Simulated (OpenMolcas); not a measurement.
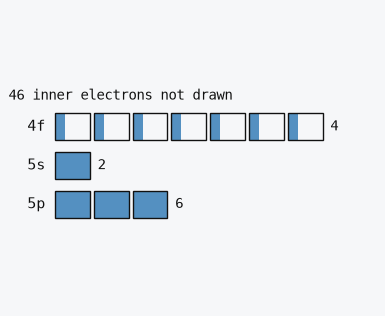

The outer shells of the leading configuration of the lowest level: a box for each of the 2l + 1 orbitals, shaded by the share of the shell that is filled, with the electron count at the right.

**Multiconfigurational calculation for Pm³⁺ (part 1 of 2)**

System: Pm³⁺, among 6 point charges of −1 e at 2.2 Å, tetragonal octahedron (D4h), axial distortion 1.14, whose field is part of the energies.
Method: state-averaged CASSCF, active space 4 electrons in the shell 4f, basis ANO-RCC-VDZP, DKH2 scalar Hamiltonian, spin-orbit coupling by RASSI with atomic mean-field integrals (OpenMolcas).

### Input file
```
&GATEWAY
Coord
1

Pm 0.0 0.0 0.0
Basis=ANO-RCC-VDZP
Group=XYZ
NoMove
AngMom=0.0 0.0 0.0
AMFI
XField
3 Angstrom 0
2.200000 0.000000 0.000000 -1.000000
0.000000 2.200000 0.000000 -1.000000
0.000000 0.000000 2.508000 -1.000000
&SEWARD
&RASSCF
FileOrb=start.orb
Symmetry=1
Spin=5
nActEl=4 0 0
Inactive=15 12
Ras2=0 7
CIRoot=35 35 1
SDav=35
CIMx=300
Iter=120 100
PrWF=0.3
OrbListing=Nothing
MaxOrb=0
>>> COPY $Project.JobIph JOB001
&RASSCF
FileOrb=start.orb
Symmetry=1
Spin=3
nActEl=4 0 0
Inactive=15 12
Ras2=0 7
CIRoot=162 162 1
SDav=210
CIMx=300
Iter=120 100
PrWF=0.3
OrbListing=Nothing
MaxOrb=0
CIOnly
>>> COPY $Project.JobIph JOB002
&RASSCF
FileOrb=start.orb
Symmetry=1
Spin=1
nActEl=4 0 0
Inactive=15 12
Ras2=0 7
CIRoot=162 162 1
SDav=196
CIMx=300
Iter=120 100
PrWF=0.3
OrbListing=Nothing
MaxOrb=0
CIOnly
>>> COPY $Project.JobIph JOB003
&RASSI
NrOfJobIphs=3 33 106 31
1 2 3 4 5 6 7 8 9 10 11 12 13 14 15 16 17 18 19 20 21 22 23 24 25 26 27
28 29 30 31 32 33
1 2 3 4 5 6 7 8 9 10 11 12 13 14 15 16 17 18 19 20 21 22 23 24 25 26 27
28 29 30 31 32 33 34 35 36 37 38 39 40 41 42 43 44 45 46 47 48 49 50 51
52 53 54 55 56 57 58 59 60 61 62 63 64 65 66 67 68 69 70 71 72 73 74 75
76 77 78 79 80 81 82 83 84 85 86 87 88 89 90 91 92 93 94 95 96 97 98 99
100 101 102 103 104 105 106
1 2 3 4 5 6 7 8 9 10 11 12 13 14 15 16 17 18 19 20 21 22 23 24 25 26 27
28 29 30 31
IphNames
JOB001
JOB002
JOB003
EJob
SpinOrbit
DIPRint=1.0
SOCoupling=1000.0
Subsets=2
Property=9
'ANGMOM' 1 'ANGMOM' 2 'ANGMOM' 3 'MLTPL  1' 1 'MLTPL  1' 2 'MLTPL  1' 3
'AMFI' 1 'AMFI' 2 'AMFI' 3
SOProperty=3
'ANGMOM' 1 'ANGMOM' 2 'ANGMOM' 3
```

The file start.orb holds starting orbitals from an earlier step. A driver script formed the levels outside the program, from RASSI's spin-orbit matrix and the active-space energies, averaged over the components of each term or state.

Run as:
```bash
OMP_NUM_THREADS=1 MOLCAS_MEM=2252 MOLCAS_PROJECT=a pymolcas a.inp > a.log  # once for each step of the input, in one work folder
```

### Log (extracts)
```
--- SEWARD ---
Basis set label: PM.ANO-RCC...7S6P4D2F1G.

      Electronic valence basis set:
      ------------------
      Associated Effective Charge  61.000000 au
      Associated Actual Charge     61.000000 au
      Nuclear Model: Point charge

      Shell  nPrim  nBasis  Cartesian Spherical Contaminant
         s      25       7        X
         p      22       6        X
         d      15       4                 X
         f      11       2                 X
         g       4       1                 X
                  Relativistic Douglas-Kroll-Hess integrals:
                    - DKH order of Hamiltonian: 2
                    - DKH order of Properties : 0
                  Atomic mean-field integrals
--- RASSCF ---
Wave function specifications:
      -----------------------------

      Number of closed shell electrons          54
      Number of electrons in active shells       4
      Max number of holes in RAS1 space          0
      Max nr of electrons in RAS3 space          0
      Number of inactive orbitals               27
      Number of active orbitals                  7
      Number of secondary orbitals              34
      Spin quantum number                      2.0
      State symmetry                             1
Orbital specifications:
      -----------------------

      Symmetry species                           1   2
                                                ag  au
      Frozen orbitals                            0   0
      Inactive orbitals                         15  12
      Active orbitals                            0   7
      RAS1 orbitals                              0   0
      RAS2 orbitals                              0   7
      RAS3 orbitals                              0   0
      Secondary orbitals                        21  13
      Deleted orbitals                           0   0
      Number of basis functions                 36  32
      Number of CSFs                            35
      Number of root(s) required                35
      Iter CI   SX   CI       RASSCF       Energy    max ROT     max BLB   max BLB  Level Ln srch  Step   QN
          iter iter root      energy       change     param      element    value   shift minimum  type update
 Nr of preliminary CI iterations:   1
      Total energies have been shifted. Add               -10000.00 au
        1   1    8    0   -14.83774817    0.00E+00  -1.03E-01*  10  23 2 -2.93E-01*  0.11   0.00    SX    NO
        2   1    8    0   -14.95459874   -1.17E-01* -5.78E-02   13  21 1 -1.25E-01*  0.51   0.00    SX    NO
        3   1    8    0   -14.97816255   -2.36E-02* -2.13E-02   12  20 1  4.90E-02*  0.34   0.00    SX    NO
        4   1    8    0   -14.98153012   -3.37E-03* -1.15E-02   10  18 1 -2.31E-02*  0.41   0.00    SX    NO
        5   1    7    0   -14.98234815   -8.18E-04* -3.37E-03   12  20 1  1.10E-02*  0.37   0.69    QN   YES
        6   1    6    0   -14.98256690   -2.19E-04*  1.81E-04   10  20 2  6.26E-04*  0.39   1.01    QN   YES
        7   1    6    0   -14.98256749   -5.89E-07*  7.40E-05   10  20 2  1.98E-04*  0.39   1.41    LS   YES
        8   1    5    0   -14.98256754   -5.42E-08*  1.13E-04   10  18 1 -9.41E-05   0.39   1.00    QN   YES
        9   1    5    0   -14.98256757   -2.99E-08* -3.06E-05   15  16 1 -1.97E-05   0.39   0.89    QN   YES
       10   1    4    0   -14.98256758   -3.18E-09  -4.72E-06   11  13 2 -7.84E-06   0.39   1.12    QN   YES
      Convergence after 10 iterations
       11   1    4    0   -14.98256758   -2.71E-10  -4.72E-06   11  13 2 -2.23E-06   0.39   1.12    QN   YES
      Natural orbitals and occupation numbers for root  1
      sym 2:   0.488159   0.796045   0.558772   0.515626   0.488159   0.594468   0.558772
      Natural orbitals and occupation numbers for root  2
      sym 2:   0.399414   0.607181   0.977616   0.030508   0.969522   0.604863   0.410895
      Natural orbitals and occupation numbers for root  3
      sym 2:   0.399414   0.607181   0.969522   0.030508   0.977616   0.410895   0.604863
::    RASSCF root number  1 Total energy: -10015.05239574
::    RASSCF root number  2 Total energy: -10015.05234755
::    RASSCF root number  3 Total energy: -10015.05234755
::    RASSCF root number  4 Total energy: -10015.05224432
::    RASSCF root number  5 Total energy: -10015.05211414
::    RASSCF root number  6 Total energy: -10015.05211414
::    RASSCF root number  7 Total energy: -10015.05208213
::    RASSCF root number  8 Total energy: -10015.05207128
::    RASSCF root number  9 Total energy: -10015.05198453
::    RASSCF root number 10 Total energy: -10015.05085426
::    RASSCF root number 11 Total energy: -10015.05081271
::    RASSCF root number 12 Total energy: -10015.05081271
::    RASSCF root number 13 Total energy: -10015.05077389
::    RASSCF root number 14 Total energy: -10014.98363927
::    RASSCF root number 15 Total energy: -10014.98311582
::    RASSCF root number 16 Total energy: -10014.98311582
::    RASSCF root number 17 Total energy: -10014.98276883
::    RASSCF root number 18 Total energy: -10014.98271963
::    RASSCF root number 19 Total energy: -10014.98265241
::    RASSCF root number 20 Total energy: -10014.98151349
::    RASSCF root number 21 Total energy: -10014.98151349
::    RASSCF root number 22 Total energy: -10014.94431344
::    RASSCF root number 23 Total energy: -10014.94365858
::    RASSCF root number 24 Total energy: -10014.94365858
::    RASSCF root number 25 Total energy: -10014.94354880
::    RASSCF root number 26 Total energy: -10014.94331008
::    RASSCF root number 27 Total energy: -10014.94284776
::    RASSCF root number 28 Total energy: -10014.94183155
::    RASSCF root number 29 Total energy: -10014.94182124
::    RASSCF root number 30 Total energy: -10014.94182124
--- RASSCF ---
Wave function specifications:
      -----------------------------

      Number of closed shell electrons          54
      Number of electrons in active shells       4
      Max number of holes in RAS1 space          0
      Max nr of electrons in RAS3 space          0
      Number of inactive orbitals               27
      Number of active orbitals                  7
      Number of secondary orbitals              34
      Spin quantum number                      1.0
      State symmetry                             1
Orbital specifications:
      -----------------------

      Symmetry species                           1   2
                                                ag  au
      Frozen orbitals                            0   0
      Inactive orbitals                         15  12
      Active orbitals                            0   7
      RAS1 orbitals                              0   0
      RAS2 orbitals                              0   7
      RAS3 orbitals                              0   0
      Secondary orbitals                        21  13
      Deleted orbitals                           0   0
      Number of basis functions                 36  32
      Number of CSFs                           210
      Number of root(s) required               162
      Iter CI   SX   CI       RASSCF       Energy    max ROT     max BLB   max BLB  Level Ln srch  Step   QN
          iter iter root      energy       change     param      element    value   shift minimum  type update
 Nr of preliminary CI iterations:   1
        1   1    0    0-10014.88844074    0.00E+00   0.00E+00   13  26 2 -7.28E-03*  0.00   0.00    SX    NO
      Natural orbitals and occupation numbers for root  1
      sym 2:   0.539438   0.589488   0.602296   0.551507   0.602296   0.575537   0.539438
      Natural orbitals and occupation numbers for root  2
      sym 2:   0.536539   0.604157   0.601306   0.554710   0.574996   0.579766   0.548526
      Natural orbitals and occupation numbers for root  3
      sym 2:   0.536539   0.579766   0.604157   0.548526   0.601306   0.574996   0.554710
::    RASSCF root number  1 Total energy: -10014.96954688
::    RASSCF root number  2 Total energy: -10014.96952419
::    RASSCF root number  3 Total energy: -10014.96952419
::    RASSCF root number  4 Total energy: -10014.96949327
::    RASSCF root number  5 Total energy: -10014.96931254
::    RASSCF root number  6 Total energy: -10014.96925355
::    RASSCF root number  7 Total energy: -10014.96925355
::    RASSCF root number  8 Total energy: -10014.96914803
::    RASSCF root number  9 Total energy: -10014.96913713
::    RASSCF root number 10 Total energy: -10014.96907918
::    RASSCF root number 11 Total energy: -10014.96907918
::    RASSCF root number 12 Total energy: -10014.96905362
::    RASSCF root number 13 Total energy: -10014.96905362
::    RASSCF root number 14 Total energy: -10014.96901632
::    RASSCF root number 15 Total energy: -10014.96901567
::    RASSCF root number 16 Total energy: -10014.94734865
::    RASSCF root number 17 Total energy: -10014.94721525
::    RASSCF root number 18 Total energy: -10014.94700467
::    RASSCF root number 19 Total energy: -10014.94700467
::    RASSCF root number 20 Total energy: -10014.94678510
::    RASSCF root number 21 Total energy: -10014.94678510
::    RASSCF root number 22 Total energy: -10014.94665428
::    RASSCF root number 23 Total energy: -10014.94528777
::    RASSCF root number 24 Total energy: -10014.94499155
::    RASSCF root number 25 Total energy: -10014.94499155
::    RASSCF root number 26 Total energy: -10014.94477669
::    RASSCF root number 27 Total energy: -10014.93843938
::    RASSCF root number 28 Total energy: -10014.93842077
::    RASSCF root number 29 Total energy: -10014.93827761
::    RASSCF root number 30 Total energy: -10014.93827761
--- RASSCF ---
Wave function specifications:
      -----------------------------

      Number of closed shell electrons          54
      Number of electrons in active shells       4
      Max number of holes in RAS1 space          0
      Max nr of electrons in RAS3 space          0
      Number of inactive orbitals               27
      Number of active orbitals                  7
      Number of secondary orbitals              34
      Spin quantum number                      0.0
      State symmetry                             1
Orbital specifications:
      -----------------------

      Symmetry species                           1   2
                                                ag  au
      Frozen orbitals                            0   0
      Inactive orbitals                         15  12
      Active orbitals                            0   7
      RAS1 orbitals                              0   0
      RAS2 orbitals                              0   7
      RAS3 orbitals                              0   0
      Secondary orbitals                        21  13
      Deleted orbitals                           0   0
      Number of basis functions                 36  32
      Number of CSFs                           196
      Number of root(s) required               162
      Iter CI   SX   CI       RASSCF       Energy    max ROT     max BLB   max BLB  Level Ln srch  Step   QN
          iter iter root      energy       change     param      element    value   shift minimum  type update
 Nr of preliminary CI iterations:   1
        1   1    0    0-10014.81865886    0.00E+00   0.00E+00   13  26 2 -1.23E-02*  0.00   0.00    SX    NO
      Natural orbitals and occupation numbers for root  1
      sym 2:   0.410969   0.711412   0.421564   0.942539   0.421564   0.680983   0.410969
      Natural orbitals and occupation numbers for root  2
      sym 2:   0.359950   0.547234   0.867479   0.737420   0.190489   0.685655   0.611773
      Natural orbitals and occupation numbers for root  3
      sym 2:   0.611773   0.547234   0.190489   0.867479   0.737420   0.685655   0.359950
::    RASSCF root number  1 Total energy: -10014.91963550
::    RASSCF root number  2 Total energy: -10014.91960072
::    RASSCF root number  3 Total energy: -10014.91960072
::    RASSCF root number  4 Total energy: -10014.91953408
::    RASSCF root number  5 Total energy: -10014.91940746
::    RASSCF root number  6 Total energy: -10014.91926550
::    RASSCF root number  7 Total energy: -10014.91926550
::    RASSCF root number  8 Total energy: -10014.91902950
::    RASSCF root number  9 Total energy: -10014.91900804
::    RASSCF root number 10 Total energy: -10014.91873168
::    RASSCF root number 11 Total energy: -10014.91873168
::    RASSCF root number 12 Total energy: -10014.91840104
::    RASSCF root number 13 Total energy: -10014.91839556
::    RASSCF root number 14 Total energy: -10014.91795417
::    RASSCF root number 15 Total energy: -10014.91795417
::    RASSCF root number 16 Total energy: -10014.91727138
::    RASSCF root number 17 Total energy: -10014.91727126
::    RASSCF root number 18 Total energy: -10014.90435124
::    RASSCF root number 19 Total energy: -10014.90392845
::    RASSCF root number 20 Total energy: -10014.90359965
::    RASSCF root number 21 Total energy: -10014.90347553
::    RASSCF root number 22 Total energy: -10014.90347553
::    RASSCF root number 23 Total energy: -10014.89378453
::    RASSCF root number 24 Total energy: -10014.89378453
::    RASSCF root number 25 Total energy: -10014.89334394
::    RASSCF root number 26 Total energy: -10014.89286251
::    RASSCF root number 27 Total energy: -10014.89252346
::    RASSCF root number 28 Total energy: -10014.89131595
::    RASSCF root number 29 Total energy: -10014.89071366
::    RASSCF root number 30 Total energy: -10014.89071366
```

(Continued in part 2.) Outcome of the run: converged.

The OpenMolcas run behind this took 69 s on one thread of Arm Neoverse V1. The host was shared with other jobs.
